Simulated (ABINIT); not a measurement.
# BaTe (Fm-3m): G0W0 in ABINIT against the exchange cutoff, part 2 of 2

Wanted: the cheapest exchange cutoff that holds the gap of BaTe (Fm-3m).

ABINIT 10.8.3; PBE and many-body steps on it, plane waves. Known limits of the many-body steps: not at the basis limit; exchange with frozen shells missing; no spin-orbit coupling; coarse k mesh.

So far. Step 2 (Screening, 2×2×2 mesh, 48 bands, screening to 106.1 eV): Local fields lower ε∞ by 17 %. On a Γ-centred mesh this coarse the value itself is usually too large, while a short band sum pulls it down.

The database entry behind the starting cell differs from later determinations by our own check (about 0.2 % short), so it need not match the best structure at ambient conditions.

**5. 13.6 Ha**

Level of this step: G0W0 on PBE, plane waves, norm-conserving pseudopotentials (ABINIT).

The self-energy is evaluated for the states that the input lists, and the levels follow from it, in one-shot runs by the linearised quasiparticle equation.

Input file run.abi:

```
acell 3*1.0 Angstrom
rprim 
  -0.000000000000 3.493000000000 3.493000000000
  3.493000000000 -0.000000000000 3.493000000000
  3.493000000000 3.493000000000 -0.000000000000
ntypat 2
znucl 56 52
natom 2
typat 1 2
xred 
  0.000000000000 0.000000000000 0.000000000000
  0.500000000000 0.500000000000 0.500000000000
pp_dirpath "pseudos"
pseudos "Ba.upf, Te.upf"
ecut 34
ngkpt 2 2 2
nshiftk 1
shiftk 0 0 0
kptopt 1
chksymbreak 0
istwfk *1
occopt 1
irdwfk 1
optdriver 4
nband 48
gwcalctyp 0
ecutsigx 13.6
symsigma 1
nkptgw 2
kptgw 
  0.0000000000 0.0000000000 0.0000000000
  0.5000000000 0.5000000000 0.0000000000
bdgw 
  11 17
  12 15
ecuteps 3.9
irdscr 1
ppmodel 1
indata_prefix "in"
outdata_prefix "out"
tmpdata_prefix "tmp"
```

The run is started by

```bash
$ OMP_NUM_THREADS=1 mpirun -n 4 abinit run.abi > log
```

The log of the run:

```text
.Version 10.8.3 of ABINIT. v10.8.2 released Aug 2026.

 Symmetries : space group Fm -3 m (#225); Bravais cF (face-center cubic)
[... echo of the input left out ...]
== DATASET  1 ==================================================================
-   mpi_nproc: 4, omp_nthreads: 1 (-1 if OMP is not activated)

--- !DatasetInfo
iteration_state: {dtset: 1, }
dimensions: {natom: 2, nkpt: 3, mband: 48, nsppol: 1, nspinor: 1, nspden: 1, mpw: 5577, }
cutoff_energies: {ecut:  34.0, pawecutdg:  -1.0, }
[...]
Band     E0 <VxcDFT>   SigX SigC(E0)      Z dSigC/dE  Sig(E)    E-E0       E
[...]
14   5.177  -7.544  -3.631  -3.175   0.819  -0.221  -6.939   0.605   5.781
       15   8.114 -10.441  -5.534  -3.274   0.818  -0.223  -9.105   1.336   9.449

== END DATASET(S) ==============================================================
================================================================================

 -outvars: echo values of variables after computation  --------
           etotal      0.0000000000E+00
            nband          48
             nkpt           3
          spgroup         225
 [... the other variables as echoed above ...]

 Calculation completed.
```

Wall time 6 s (4 MPI ranks of Arm Neoverse N1, shared host); peak memory 0.31 GiB.

Numbers from this step:

* G0W0 gap on the points computed: 2.605 eV
* starting gap on the mesh: 1.541 eV
* k of the valence top: 0, 0, 0
* k of the conduction bottom: 0.5, 0.5, 0
* least direct G0W0 gap on the computed points: 2.988 eV

The gap on the mesh goes from 1.54 eV to 2.60 eV, a correction of +1.06 eV.

**6. 23.8 Ha**

Changes to run.abi since step 5:

```diff
@@ -26,3 +26,3 @@
 gwcalctyp 0
-ecutsigx 13.6
+ecutsigx 23.8
 symsigma 1
```

The log of the run:

```text
.Version 10.8.3 of ABINIT. v10.8.2 released Aug 2026.

 Symmetries : space group Fm -3 m (#225); Bravais cF (face-center cubic)
[... echo of the input left out ...]
== DATASET  1 ==================================================================
-   mpi_nproc: 4, omp_nthreads: 1 (-1 if OMP is not activated)

--- !DatasetInfo
iteration_state: {dtset: 1, }
dimensions: {natom: 2, nkpt: 3, mband: 48, nsppol: 1, nspinor: 1, nspden: 1, mpw: 5577, }
cutoff_energies: {ecut:  34.0, pawecutdg:  -1.0, }
[...]
Band     E0 <VxcDFT>   SigX SigC(E0)      Z dSigC/dE  Sig(E)    E-E0       E
[...]
14   5.177  -7.544  -3.640  -3.175   0.819  -0.221  -6.947   0.597   5.774
       15   8.114 -10.441  -5.551  -3.274   0.818  -0.223  -9.119   1.322   9.436

== END DATASET(S) ==============================================================
================================================================================

 -outvars: echo values of variables after computation  --------
           etotal      0.0000000000E+00
            nband          48
             nkpt           3
          spgroup         225
 [... the other variables as echoed above ...]

 Calculation completed.
```

The job ended after 6.4 s (4 MPI ranks; peak memory 0.64 GiB).

This step gave:

* G0W0 gap on the points computed: 2.605 eV
* starting gap on the mesh: 1.541 eV
* k of the valence top: 0, 0, 0
* k of the conduction bottom: 0.5, 0.5, 0
* least direct G0W0 gap on the computed points: 2.987 eV

Against the run before, the gap moves by +0.000 eV.

**7. 34 Ha**

Changes to run.abi since step 6:

```diff
@@ -26,3 +26,3 @@
 gwcalctyp 0
-ecutsigx 23.8
+ecutsigx 34
 symsigma 1
```

The log of the run:

```text
.Version 10.8.3 of ABINIT. v10.8.2 released Aug 2026.

 Symmetries : space group Fm -3 m (#225); Bravais cF (face-center cubic)
[... echo of the input left out ...]
== DATASET  1 ==================================================================
-   mpi_nproc: 4, omp_nthreads: 1 (-1 if OMP is not activated)

--- !DatasetInfo
iteration_state: {dtset: 1, }
dimensions: {natom: 2, nkpt: 3, mband: 48, nsppol: 1, nspinor: 1, nspden: 1, mpw: 5577, }
cutoff_energies: {ecut:  34.0, pawecutdg:  -1.0, }
[...]
Band     E0 <VxcDFT>   SigX SigC(E0)      Z dSigC/dE  Sig(E)    E-E0       E
[...]
14   5.177  -7.544  -3.643  -3.175   0.819  -0.221  -6.949   0.594   5.771
       15   8.114 -10.441  -5.557  -3.274   0.818  -0.223  -9.124   1.318   9.431

== END DATASET(S) ==============================================================
================================================================================

 -outvars: echo values of variables after computation  --------
           etotal      0.0000000000E+00
            nband          48
             nkpt           3
          spgroup         225
 [... the other variables as echoed above ...]

 Calculation completed.
```

The job ended after 6.5 s (4 MPI ranks; peak memory 0.68 GiB).

Numbers from this step:

```yaml
g0w0_gap_on_the_points_computed: 2.602 eV
starting_gap_on_the_mesh: 1.541 eV
k_of_the_valence_top: 0, 0, 0
k_of_the_conduction_bottom: 0.5, 0.5, 0
least_direct_g0w0_gap_on_the_computed_points: 2.984 eV
```

Against the run before, the gap moves by −0.003 eV.

**8. Side by side**

Times are wall times on 4 MPI ranks of Arm Neoverse N1, shared host, good to a factor of about two. A run's time includes the screening step that it read.

```
    run   mesh  bands  screening cutoff (eV)  DFT gap (eV)  gap on the mesh (eV)  direct (eV)  ε∞ used  time
 3.4 Ha  2×2×2     48                  106.1         1.541                 2.367        2.769    11.84  12 s
 6.8 Ha  2×2×2     48                  106.1         1.541                 2.553        2.942    11.84  13 s
13.6 Ha  2×2×2     48                  106.1         1.541                 2.605        2.988    11.84  13 s
23.8 Ha  2×2×2     48                  106.1         1.541                 2.605        2.987    11.84  13 s
  34 Ha  2×2×2     48                  106.1         1.541                 2.602        2.984    11.84  13 s
```

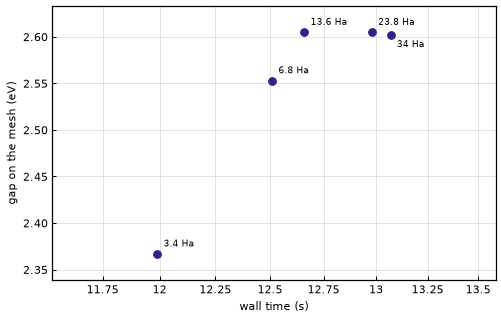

Result against wall time.

**9. Outcome**

* 3.4 Ha: 2.367 eV
* 6.8 Ha: 2.553 eV
* 13.6 Ha: 2.605 eV
* 23.8 Ha: 2.605 eV
* 34 Ha: 2.602 eV
* known limits: not at the basis limit; exchange with frozen shells missing; no spin-orbit coupling; coarse k mesh

In words: The setting moved: exchange cutoff. From 3.4 Ha to 34 Ha the gap moves by +0.23 eV. It holds to 0.03 eV from 13.6 Ha on. Bands and screening cutoff are coupled, so a series along one setting does not show full convergence. Below the screening cutoff the correlation part is cut too. Bands and cutoff are finite, so the gap is not at the basis limit. The miss can reach some tenths of an eV and take either sign; the mesh is an error of its own. In the G0W0 runs levels were corrected at 2 k points alone, so a gap called «on the mesh» is the least over those, and an edge elsewhere would be missed. The 2×2×2 mesh is coarse for this cell, which bears on the long-range parts of exchange and screening. The norm-conserving file of at least one element keeps a d shell over frozen s and p shells of the same row. Exchange with those shells is missing from the self-energy, an error of 0.3 to 0.9 eV in cases checked, whose sign depends on which edge lies on those atoms. The many-body steps are scalar-relativistic: spin-orbit coupling is not in them.

[Paths, hosts, dates, memory and timing lines, banners, echoed tables and standing remarks are left out of the program output.]

[Logs are printed without paths, hosts, clocks, repeated set-up lines and the standing remarks that a program may print on its own settings, such as how far it seeks lower states.]

[Runs of the session that timed out or met a known fault of the program may be left out.]

[Hosts, paths, dates, database ids (printed as entryN), source tags and the programs' standing remarks are cut or masked in the printed files.]

[G0W0 gaps are taken among the corrected bands and points alone; a level outside them can change the order at an edge.]

[Where the unnamed code stands beside ABINIT at settings called matched, ABINIT's density can come from a denser mesh and the files from another edition; pairs whose starting gaps differed by over 0.03 eV were left out, so agreement reads better than it is.]
